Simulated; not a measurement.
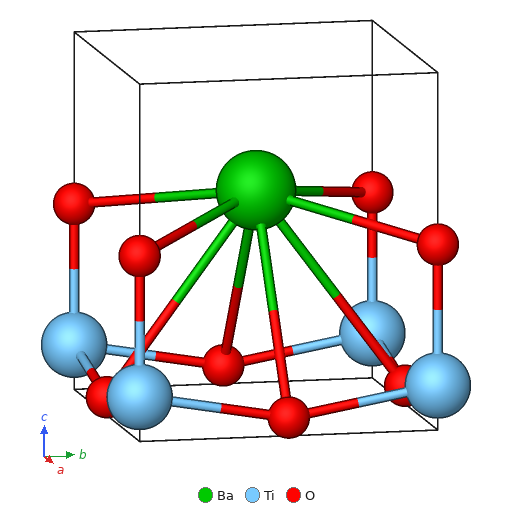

System: BaTiO₃, space group P4mm (No. 99). The picture shows the cell.

Structure:
```yaml
crystal:
  lattice:
    - [3.81316, 0.00000, 0.00000]
    - [0.00000, 3.81316, 0.00000]
    - [0.00000, 0.00000, 4.53345]
  atoms:
    - { symbol: Ba, position: [0.50000, 0.50000, 0.61419] }
    - { symbol: Ti, position: [0.00000, 0.00000, 0.12480] }
    - { symbol: O, position: [0.00000, 0.50000, 0.05097] }
    - { symbol: O, position: [0.50000, 0.00000, 0.05097] }
    - { symbol: O, position: [0.00000, 0.00000, 0.51906] }
```

Calculation: Born effective charges by linear response at the zone centre, in units of the proton charge, Cartesian axes of the given cell; DFT, r2SCAN, plane waves, PAW. Level: r2SCAN, no spin polarisation.

```
            setting   value
periodic directions       3
         potentials     PAW
        wave cutoff  500 eV
             k mesh   6×6×6
```

Predict the mean Born effective charge of each atom. The cases: Ba; Ti; O 1; O 2; O 3.

The largest in size is that of Ti, 5.66 e, and the charges add up to 0.00 e. O 1 and O 2 are equally anisotropic; for O 1: its diagonal components run from −5.30 to −1.82 e. The Born charge xx, in e, is 2.704 for Ba, 6.480 for Ti, −2.001 for O 1, −5.297 for O 2 and −1.886 for O 3. The Born charge zz, in e, is 2.986 for Ba, 4.017 for Ti, −1.816 for O 1, −1.816 for O 2 and −3.372 for O 3.

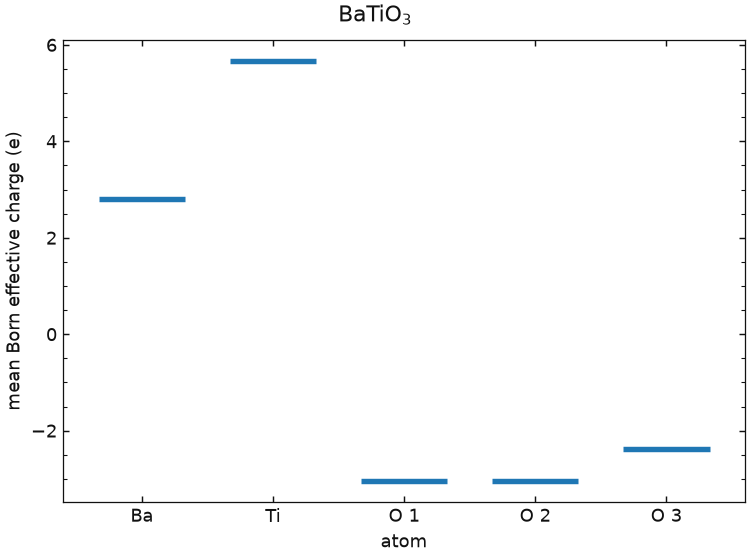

Keep in mind: empty bands loosely converged; reference bands not vouched for.

Cost: the run behind this (5 atoms in its input) took 29 s of wall time on one NVIDIA H100 GPU, with 2 threads of AMD EPYC 7R13 (Zen 3). The host was shared with other jobs. The program was a development build.
